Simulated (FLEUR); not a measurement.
System: LuAs, space group Fm-3m (No. 225).

The given structure:
```
CELL_PARAMETERS angstrom
0.00000 2.83819 2.83819
2.83819 0.00000 2.83819
2.83819 2.83819 0.00000
ATOMIC_POSITIONS crystal
Lu 0.50000 0.50000 0.50000
As 0.00000 0.00000 0.00000
```

Computed with FLEUR MaX-R8.1 (later development tree): all-electron LAPW DFT, no spin polarisation; energies at scaled volumes of the given cell, shape and fractions fixed, counted from the fit's minimum, third-order Birch-Murnaghan fit. Level: SCAN.

k mesh 8×8×8; occupations Fermi–Dirac; smearing width 0.05 eV; potentials all electron; program settings basis FLAPW, kmax 4.54 1/bohr.

Predict the energy against volume. The volume takes the values 21.49, 21.95, 22.86, 23.78, 24.23 Å³/atom.

A third-order Birch–Murnaghan fit gives V0 = 22.47 Å³/atom, B0 = 85.2 GPa and B′ = 3.7. The energy is 12.19 meV/atom at volume 21.49 Å³/atom and 32.66 meV/atom at 24.23 Å³/atom; the lowest computed point is at volume 22.86 Å³/atom (1.78 meV/atom), and no other minimum shows among the points.

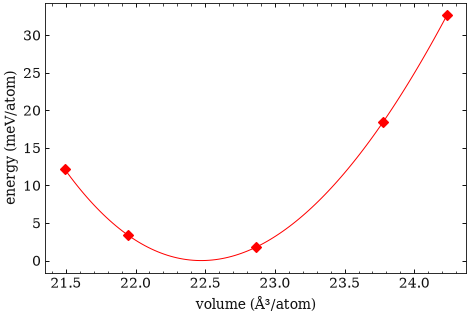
